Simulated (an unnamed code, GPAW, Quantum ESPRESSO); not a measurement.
# PdCoO2: valence-band photoemission, part 7 of 9

Aim: the valence spectrum of PdCoO2 from He I to hard X-rays, and which orbitals make each feature. Spin–orbit coupling is left out of the bands throughout.

unnamed code, Quantum ESPRESSO 7.5 and GPAW 26.7.0; DFT, LDA, plane-wave PAW, default files, scalar-relativistic (the session's first sound run).

So far. Step 4 (With PBEsol): No moment survives the cycle: this start ends non-magnetic. Step 5 (The same cell in Quantum ESPRESSO): The run ends at a pressure of -14.43 GPa, with forces up to 0.52 eV/Å.

## Step 8: Quantum ESPRESSO: bands

Level of this step: DFT, LDA, plane waves, ultrasoft GBRV pseudopotentials, scalar-relativistic (Quantum ESPRESSO).

The bands are solved at chosen points on the fixed potential.

Contents of bands.in:

```
&control
  calculation = 'bands'
  prefix = 'pes'
  outdir = './tmp'
  pseudo_dir = './pp'
  verbosity = 'high'
/
&system
  ibrav = 0
  nat = 4
  ntyp = 3
  ecutwfc = 40.0
  ecutrho = 200.0
  occupations = 'smearing'
  nbnd = 35
  smearing = 'fd'
  degauss = 0.00147
  nspin = 2
  starting_magnetization(2) = 0.118
/
&electrons
  conv_thr = 4e-09
  mixing_beta = 0.3
  electron_maxstep = 120
  diago_full_acc = .true.
/
ATOMIC_SPECIES
Pd 106.4200 pd_lda_v1.4.uspp.F.UPF
Co 58.9332 co_lda_v1.2.uspp.F.UPF
O 15.9990 o_lda_v1.2.uspp.F.UPF
CELL_PARAMETERS angstrom
 1.422499508 0.821280474 5.960000000
 -1.422499508 0.821280474 5.960000000
 0.000000000 -1.642560947 5.960000000
ATOMIC_POSITIONS crystal
Pd 0.000000000 0.000000000 0.000000000
Co 0.500000000 0.500000000 0.500000000
O 0.887850000 0.887850000 0.887850000
O 0.112150000 0.112150000 0.112150000
K_POINTS crystal
87
 0.00000000 0.00000000 0.00000000 1
 0.04166667 0.04166667 0.04166667 1
 0.08333333 0.08333333 0.08333333 1
 0.12500000 0.12500000 0.12500000 1
 0.16666667 0.16666667 0.16666667 1
 0.20833333 0.20833333 0.20833333 1
 ! [... 79 more points ...]
 0.04166667 0.00000000 0.04166667 1
 0.00000000 0.00000000 0.00000000 1
```

The run is started by

```
OMP_NUM_THREADS=1 mpirun -n 4 pw.x -nk 4 -in bands.in > bands.out
```

The program printed:

```text
[banner, memory and clock lines left out]
Program PWSCF v.7.5 starts

          URL

     Atomic positions and unit cell read from directory:
     ./tmp/pes.save/

     Message from routine setup:
     using ibrav=0 with symmetry is DISCOURAGED, use correct ibrav instead

     G-vector sticks info

     bravais-lattice index     =            0
     lattice parameter (alat)  =      11.6827  a.u.
     unit-cell volume          =     281.9277 (a.u.)^3
     number of atoms/cell      =            4
     number of atomic types    =            3
     number of electrons       =        45.00
     number of Kohn-Sham states=           35
     kinetic-energy cutoff     =      40.0000  Ry
     charge density cutoff     =     200.0000  Ry
     Exchange-correlation= SLA  PZ   NOGX NOGC
                           (   1   1   0   0   0   0   0)

     celldm(1)=  11.682666  celldm(2)=   0.000000  celldm(3)=   0.000000
     celldm(4)=   0.000000  celldm(5)=   0.000000  celldm(6)=   0.000000

     crystal axes: (cart. coord. in units of alat)
               a(1) = (   0.230096   0.132846   0.964058 )
               a(2) = (  -0.230096   0.132846   0.964058 )
               a(3) = (   0.000000  -0.265692   0.964058 )

     reciprocal axes: (cart. coord. in units 2 pi/alat)
               b(1) = (  2.173006  1.254586  0.345761 )
               b(2) = ( -2.173006  1.254586  0.345761 )
               b(3) = (  0.000000 -2.509172  0.345761 )

     PseudoPot. # 1 for Pd read from file:
     ./pp/pd_lda_v1.4.uspp.F.UPF
     Pseudo is Ultrasoft + core correction, Zval = 16.0
     Generated by new atomic code, or converted to UPF format
     Using radial grid of  887 points,  6 beta functions with:
                l(1) =   0
                l(2) =   0
                l(3) =   1
                l(4) =   1
                l(5) =   2
                l(6) =   2
     Q(r) pseudized with  8 coefficients,  rinner =    1.130   1.130   1.130
                                                       1.130   1.130

     PseudoPot. # 2 for Co read from file:
     ./pp/co_lda_v1.2.uspp.F.UPF
     Pseudo is Ultrasoft + core correction, Zval = 17.0
     Generated by new atomic code, or converted to UPF format
     Using radial grid of  863 points,  6 beta functions with:
                l(1) =   0
                l(2) =   0
                l(3) =   1
                l(4) =   1
                l(5) =   2
                l(6) =   2
     Q(r) pseudized with  8 coefficients,  rinner =    1.200   1.200   1.200
                                                       1.200   1.200

     PseudoPot. # 3 for O  read from file:
     ./pp/o_lda_v1.2.uspp.F.UPF
     Pseudo is Ultrasoft + core correction, Zval =  6.0
     Generated by new atomic code, or converted to UPF format
     Using radial grid of  737 points,  5 beta functions with:
                l(1) =   0
                l(2) =   0
                l(3) =   1
                l(4) =   1
                l(5) =   2
     Q(r) pseudized with  8 coefficients,  rinner =    0.900   0.900   0.900
                                                       0.900   0.900

     atomic species   valence    mass     pseudopotential
     Pd               16.00   106.42000     Pd( 1.00)
     Co               17.00    58.93320     Co( 1.00)
     O                 6.00    15.99900     O ( 1.00)

     Starting magnetic structure
     atomic species   magnetization
     Pd              0.000
     Co              0.118
     O               0.000

     12 Sym. Ops., with inversion, found

                                    s                        frac. trans.

      isym =  1     identity

 cryst.   s( 1) = (     1          0          0      )
                  (     0          1          0      )
                  (     0          0          1      )

 cart.    s( 1) = (  1.0000000 -0.0000000  0.0000000 )
                  ( -0.0000000  1.0000000  0.0000000 )
                  ( -0.0000000 -0.0000000  1.0000000 )

      isym =  2     180 deg rotation - cart. axis [1,0,0]

 cryst.   s( 2) = (     0         -1          0      )
                  (    -1          0          0      )
                  (     0          0         -1      )

 cart.    s( 2) = (  1.0000000  0.0000000 -0.0000000 )
                  ( -0.0000000 -1.0000000 -0.0000000 )
                  ( -0.0000000  0.0000000 -1.0000000 )

      isym =  3     120 deg rotation - cryst. axis [0,0,1]

 cryst.   s( 3) = (     0          1          0      )
                  (     0          0          1      )
                  (     1          0          0      )

 cart.    s( 3) = ( -0.5000000 -0.8660254  0.0000000 )
                  (  0.8660254 -0.5000000  0.0000000 )
                  ( -0.0000000  0.0000000  1.0000000 )

      isym =  4     120 deg rotation - cryst. axis [0,0,-1]

 cryst.   s( 4) = (     0          0          1      )
                  (     1          0          0      )
                  (     0          1          0      )

 cart.    s( 4) = ( -0.5000000  0.8660254 -0.0000000 )
                  ( -0.8660254 -0.5000000  0.0000000 )
                  (  0.0000000  0.0000000  1.0000000 )

      isym =  5     180 deg rotation - cryst. axis [0,1,0]

 cryst.   s( 5) = (    -1          0          0      )
[...]
cart.    s( 5) = ( -0.5000000 -0.8660254  0.0000000 )
[...]
isym =  6     180 deg rotation - cryst. axis [1,1,0]

 cryst.   s( 6) = (     0          0         -1      )
[...]
cart.    s( 6) = ( -0.5000000  0.8660254 -0.0000000 )
[...]
isym =  7     inversion

 cryst.   s( 7) = (    -1          0          0      )
[...]
cart.    s( 7) = ( -1.0000000  0.0000000 -0.0000000 )
[...]
isym =  8     inv. 180 deg rotation - cart. axis [1,0,0]

 cryst.   s( 8) = (     0          1          0      )
[...]
cart.    s( 8) = ( -1.0000000 -0.0000000  0.0000000 )
[...]
isym =  9     inv. 120 deg rotation - cryst. axis [0,0,1]

 cryst.   s( 9) = (     0         -1          0      )
[...]
cart.    s( 9) = (  0.5000000  0.8660254 -0.0000000 )
[...]
isym = 10     inv. 120 deg rotation - cryst. axis [0,0,-1]

 cryst.   s(10) = (     0          0         -1      )
[...]
cart.    s(10) = (  0.5000000 -0.8660254  0.0000000 )
[...]
isym = 11     inv. 180 deg rotation - cryst. axis [0,1,0]

 cryst.   s(11) = (     1          0          0      )
                  (     0          0          1      )
                  (     0          1          0      )

[...]
Computing kpt #:    11  of    44 on this pool

     Computing kpt #:    12  of    44 on this pool

     Computing kpt #:    13  of    44 on this pool

     Computing kpt #:    14  of    44 on this pool

     Computing kpt #:    15  of    44 on this pool

     Computing kpt #:    16  of    44 on this pool

[...]
Computing kpt #:    37  of    44 on this pool

     Computing kpt #:    38  of    44 on this pool

     Computing kpt #:    39  of    44 on this pool

     Computing kpt #:    40  of    44 on this pool

     Computing kpt #:    41  of    44 on this pool

     Computing kpt #:    42  of    44 on this pool

     Computing kpt #:    43  of    44 on this pool

     Computing kpt #:    44  of    44 on this pool

     ethr =  8.89E-12,  avg # of iterations = 28.3

     End of band structure calculation

 ------ SPIN UP ------------

          k = 0.0000 0.0000 0.0000 (  1217 PWs)   bands (ev):

   -80.9784 -44.6786 -44.6786 -44.6419 -36.8037 -36.1263 -36.1263  -6.9343
    -5.0163   5.0913   7.6465   7.6465   8.5560   9.7375  10.9003  10.9003
    11.1385  11.1385  12.0293  12.0293  12.2627  12.2627  12.6899  15.7347
    15.7347  16.5493  20.0012  22.7961  25.6291  31.2940  31.2940  31.3129
    32.4237  35.0283  35.0283

          k = 0.0000 0.0000 0.0432 (  1211 PWs)   bands (ev):

   -80.9784 -44.6786 -44.6786 -44.6419 -36.8037 -36.1263 -36.1263  -6.9318
    -5.0206   5.1052   7.6481   7.6481   8.5562   9.7083  10.8845  10.8845
    11.1386  11.1386  12.0404  12.0404  12.2698  12.2698  12.7038  15.7302
    15.7302  16.5603  19.9938  22.7862  25.6357  31.2988  31.2988  31.3139
    32.4472  35.0120  35.0120

          k = 0.0000-0.0000 0.0864 (  1214 PWs)   bands (ev):

   -80.9784 -44.6786 -44.6786 -44.6419 -36.8037 -36.1263 -36.1263  -6.9245
    -5.0333   5.1465   7.6530   7.6530   8.5568   9.6236  10.8405  10.8405
    11.1391  11.1391  12.0675  12.0675  12.2938  12.2938  12.7428  15.7170
    15.7170  16.5935  19.9703  22.7596  25.6534  31.3130  31.3130  31.3172
    32.5170  34.9652  34.9652

          k = 0.0000 0.0000 0.1297 (  1220 PWs)   bands (ev):

   -80.9784 -44.6786 -44.6786 -44.6419 -36.8037 -36.1263 -36.1263  -6.9127
    -5.0537   5.2143   7.6607   7.6607   8.5577   9.4910  10.7761  10.7761
    11.1398  11.1398  12.0968  12.0968  12.3406  12.3406  12.8002  15.6957
    15.6957  16.6492  19.9276  22.7237  25.6770  31.3241  31.3359  31.3359
    32.6314  34.8945  34.8945

          k = 0.0000 0.0000 0.1729 (  1220 PWs)   bands (ev):

[...]
32.7877  34.8078  34.8078

          k = 0.0000 0.0000 0.2161 (  1226 PWs)   bands (ev):

[...]
32.9827  34.7129  34.7129

          k = 0.0000 0.0000 0.2593 (  1223 PWs)   bands (ev):

[...]
33.2118  34.6168  34.6168

          k = 0.0000-0.0000 0.3025 (  1232 PWs)   bands (ev):

[...]
33.4685  34.5252  34.5252

          k = 0.0000-0.0000 0.3458 (  1238 PWs)   bands (ev):

[...]
33.7435  34.4428  34.4428

          k =-0.0000-0.0000 0.3890 (  1243 PWs)   bands (ev):

[...]
34.0227  34.3739  34.3739

          k = 0.0000 0.0000 0.4322 (  1231 PWs)   bands (ev):

[...]
34.2836  34.3220  34.3220

          k =-0.0000-0.0000 0.4754 (  1240 PWs)   bands (ev):

[...]
34.2895  34.2895  34.4865

          k = 0.0000 0.0000 0.5186 (  1240 PWs)   bands (ev):

[...]
34.2785  34.2785  34.5681

          k = 0.1161 0.0000 0.5186 (  1246 PWs)   bands (ev):

[...]
33.2160  34.2996  35.5194

          k = 0.2323 0.0000 0.5186 (  1232 PWs)   bands (ev):

[...]
32.4532  34.3457  34.9150

          k = 0.3484 0.0000 0.5186 (  1216 PWs)   bands (ev):

[...]
32.3241  33.6542  34.5093

          k = 0.4646 0.0000 0.5186 (  1210 PWs)   bands (ev):

[...]
k = 0.5807 0.0000 0.5186 (  1214 PWs)   bands (ev):

[...]
k = 0.6968 0.0000 0.5186 (  1208 PWs)   bands (ev):

[...]
k = 0.8130 0.0000 0.5186 (  1204 PWs)   bands (ev):

[...]
k = 0.9291 0.0000 0.5186 (  1208 PWs)   bands (ev):

[...]
k = 1.4762-0.0476 0.1729 (  1204 PWs)   bands (ev):

[...]
k = 0.5433 0.3136 0.0864 (  1212 PWs)   bands (ev):

[...]
k = 0.4527 0.2614 0.0720 (  1215 PWs)   bands (ev):

[...]
k = 0.3622 0.2091 0.0576 (  1208 PWs)   bands (ev):

[...]
k = 0.2716 0.1568 0.0432 (  1214 PWs)   bands (ev):

[...]
k = 0.1811 0.1045 0.0288 (  1218 PWs)   bands (ev):

[...]
k = 0.0905 0.0523 0.0144 (  1217 PWs)   bands (ev):

[...]
k = 0.0000 0.0000 0.0000 (  1217 PWs)   bands (ev):

[...]
k = 0.1230-0.0000 0.0000 (  1211 PWs)   bands (ev):

[...]
k = 0.2460-0.0000 0.0000 (  1217 PWs)   bands (ev):

[...]
k = 0.3690 0.0000-0.0000 (  1211 PWs)   bands (ev):

[...]
k = 0.4921-0.0000 0.0000 (  1209 PWs)   bands (ev):

[...]
k = 0.6151-0.0000-0.0000 (  1215 PWs)   bands (ev):

[...]
k = 0.7381 0.0000-0.0000 (  1211 PWs)   bands (ev):

[...]
k = 0.8611 0.0000 0.0000 (  1209 PWs)   bands (ev):

[...]
k = 0.9841-0.0000 0.0000 (  1197 PWs)   bands (ev):

[...]
k = 1.1071 0.0000-0.0000 (  1203 PWs)   bands (ev):

[...]
k = 1.2301-0.0000-0.0000 (  1201 PWs)   bands (ev):

[...]
k = 1.3532-0.0000-0.0000 (  1200 PWs)   bands (ev):

[...]
k = 1.4762 0.0000-0.0000 (  1200 PWs)   bands (ev):

[...]
k = 1.4349-0.0238 0.3458 (  1200 PWs)   bands (ev):

[...]
k = 1.4059-0.0741 0.3458 (  1196 PWs)   bands (ev):

[...]
k = 1.3768-0.1244 0.3458 (  1204 PWs)   bands (ev):

[...]
k = 1.3478-0.1747 0.3458 (  1210 PWs)   bands (ev):

[...]
k = 1.3188-0.2250 0.3458 (  1214 PWs)   bands (ev):

[...]
k = 1.2897-0.2753 0.3458 (  1208 PWs)   bands (ev):

[...]
29.2502  30.9871  33.1142

          k = 1.2607-0.3256 0.3458 (  1206 PWs)   bands (ev):

[...]
29.3189  30.9055  33.1594

          k = 1.2317-0.3758 0.3458 (  1198 PWs)   bands (ev):

[...]
29.3746  30.8212  33.1692

          k = 1.2026-0.4261 0.3458 (  1188 PWs)   bands (ev):

[...]
29.4072  30.7431  33.1832

          k = 1.1736-0.4764 0.3458 (  1192 PWs)   bands (ev):

[...]
29.4069  30.6774  33.1995

          k = 1.1446-0.5267 0.3458 (  1192 PWs)   bands (ev):

[...]
29.3641  30.6281  33.2150

          k = 1.1155-0.5770 0.3458 (  1190 PWs)   bands (ev):

   -80.9712 -44.7516 -44.6962 -44.6305 -36.7771 -36.3421 -36.1813  -5.3273
    -5.1312   5.4440   7.0724   7.1712   8.0502   9.3237   9.3243   9.5144
    10.6975  11.8978  12.1574  12.7577  12.9431  13.3181  13.8451  15.6148
    15.7352  17.1063  22.5518  23.2624  26.3774  27.2202  28.2704  28.7357
    29.2748  30.5977  33.2261

          k = 1.0865-0.6273 0.3458 (  1190 PWs)   bands (ev):

   -80.9712 -44.7517 -44.6959 -44.6305 -36.7772 -36.3425 -36.1803  -5.3293
    -5.1321   5.4354   7.0710   7.1756   8.0488   9.3246   9.3590   9.4940
    10.6905  11.9037  12.1499  12.7552  12.9461  13.3511  13.8395  15.6264
    15.7391  17.0585  22.5519  23.2270  26.3700  27.2253  28.2727  28.8937
    29.1962  30.5874  33.2301

          k = 0.9960-0.5750 0.3169 (  1195 PWs)   bands (ev):

[... further rows ...]
```

The electronic bands at the labelled points (eV, zero at the Fermi level; # counts the bands kept):

```
     point  up #12  up #13  up #14  up #15  down #12  down #13  down #14  down #15
         Γ   -1.41   -1.41   -0.98    2.07     -1.41     -1.41     -0.98      2.07
         T   -0.73   -0.73   -0.48    1.76     -0.73     -0.73     -0.48      1.76
        H2   -1.07   -0.61    0.48    1.32     -1.07     -0.61      0.48      1.32
jump to H0   -1.07   -0.61    0.48    1.32     -1.07     -0.61      0.48      1.32
         L   -0.66   -0.32    0.79    1.33     -0.66     -0.32      0.79      1.33
         Γ   -1.41   -1.41   -0.98    2.07     -1.41     -1.41     -0.98      2.07
        S0   -1.07   -0.59    0.46    1.33     -1.07     -0.59      0.46      1.33
jump to S2   -1.07   -0.59    0.46    1.33     -1.07     -0.59      0.46      1.33
         F   -0.72   -0.32    0.17    1.96     -0.72     -0.32      0.17      1.96
         Γ   -1.41   -1.41   -0.98    2.07     -1.41     -1.41     -0.98      2.07
```

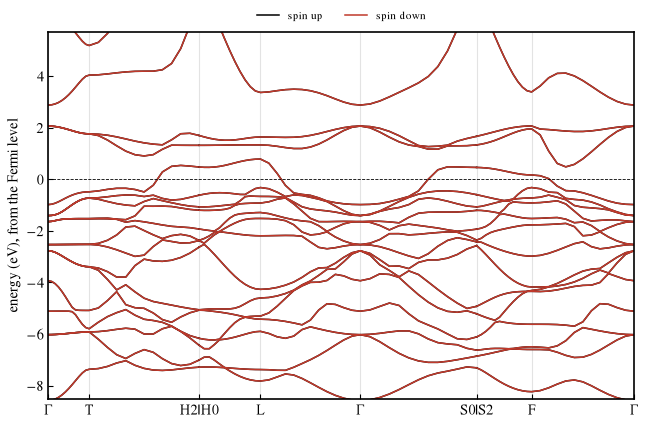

Electronic bands along the path; the two colours are the two spins.

Of the bands kept, 2 cross the Fermi level on this path, both spins counted.

[end of part 7 of 9]

[Logs are printed without paths, hosts, clocks, repeated set-up lines and the standing remarks that a program may print on its own settings, such as how far it seeks lower states.]

[Hosts, paths, dates, database ids (printed as entryN), source tags and the programs' standing remarks are cut or masked in the printed files.]

[Maps of the electrostatic potential energy from the unnamed code leave out the sawtooth potential of an applied field or a dipole correction, so their vacuum need not be flat; work functions include it.]

[Peak lists hold at most the 14 tallest peaks of each spectrum; further lines can be left out.]
